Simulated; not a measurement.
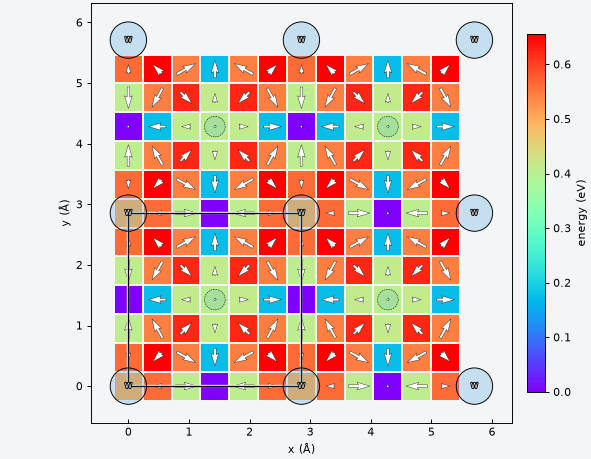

Energy landscape of Cl on a W(100) slab cut from the Fm-3m phase, its upper half relaxed before the scan (3 atoms of substrate and one adsorbate in a 1 × 1 cell). Cl is moved over the surface cell; relaxed at each place: the height of the adsorbate's atoms; substrate rigid; the origin of the map has the adsorbate above W3. Places are given modulo a cell vector. The map is drawn in real space over the plane of the surface. Grid: 6 × 6 points; 10 points were computed and 26 follow by symmetry. All energies are given in eV relative to the lowest grid point. With one adsorbate in each 1 × 1 cell, its nearest image is 2.9 Å away, so neighbouring adsorbates interact. All numbers below come from DFT PBE, scalar-relativistic, plane waves, PAW. Settings: cutoff 420 eV, k-mesh 9×9×1, gaussian smearing 0.1 eV, no spin polarisation.

The picture shows one coloured cell a grid point, arrows along the force (downhill), their lengths compressed, labelled circles for the atoms of the top layer and small ones for the second layer, the outline of one cell of the 2 × 2 shown. 

**What does the map say about the system?**

The lowest grid point is at a bridge site between two W atoms, (0/6, 3/6) of the cell vectors. The same energy is found at a bridge site between two W atoms, (3/6, 0/6) of the cell vectors. The highest grid point, (1/6, 1/6) of the cell vectors [nearest 1 W at 2.29 Å], lies 0.66 eV above the lowest. At the lowest point the adsorbate has 2 W at 2.40 Å as nearest neighbours, at the highest 1 W at 2.29 Å. Its relaxed height above the top atom is 1.92 Å at the lowest and 2.19 Å at the highest point.

The values on the grid:

```
second ↓, first →   0/6   1/6   2/6   3/6   4/6   5/6
              5/6  0.56  0.66  0.55  0.18  0.55  0.66
              4/6  0.40  0.55  0.62  0.41  0.62  0.55
              3/6  0.00  0.18  0.41  0.40  0.41  0.18
              2/6  0.40  0.55  0.62  0.41  0.62  0.55
              1/6  0.56  0.66  0.55  0.18  0.55  0.66
              0/6  0.49  0.56  0.40  0.00  0.40  0.56
```

The input of one point:

```yaml
crystal:
  lattice:
    - [2.8547213223, 0.0, 0.0]
    - [0.0, 2.8547213223, 0.0]
    - [0.0, 0.0, 19.444642817]
  atoms:
    - { symbol: W, position: [0.5, 0.5, 0.205712187] }
    - { symbol: W, position: [0.0, 0.0, 0.3071173005] }
    - { symbol: W, position: [0.5, 0.5, 0.4085774623] }
    - { symbol: Cl, position: [0.5, 1.0, 0.5030192798] }
basis:
  ecutwfc: 420
kpoints:
  mp_grid: { grid: [9, 9, 1] }
hamiltonian:
  xc: pbe
  pseudopotentials: { kind: paw, paw: { folder: soft_1 } }
scf:
  occupations: { method: gaussian, width: 0.1 }
output:
  forces: true
  eigenvalues: true
relax:
  adjacent_minimum: "off"
  f_tol: 0.025
  max_steps: 16
  constraints: [{ sites: [0, 1, 2] }, { sites: [3], fix: xy }]
efield:
  axis: 3
  dipole_correction: true
  ramp_width: 0.04
```

The whole map (10 points run) took 6.6 min on 1 thread of Intel(R) Xeon(R) Platinum 8259CL CPU @ 2.50GHz (Skylake/Cascade Lake), with other jobs on the host.
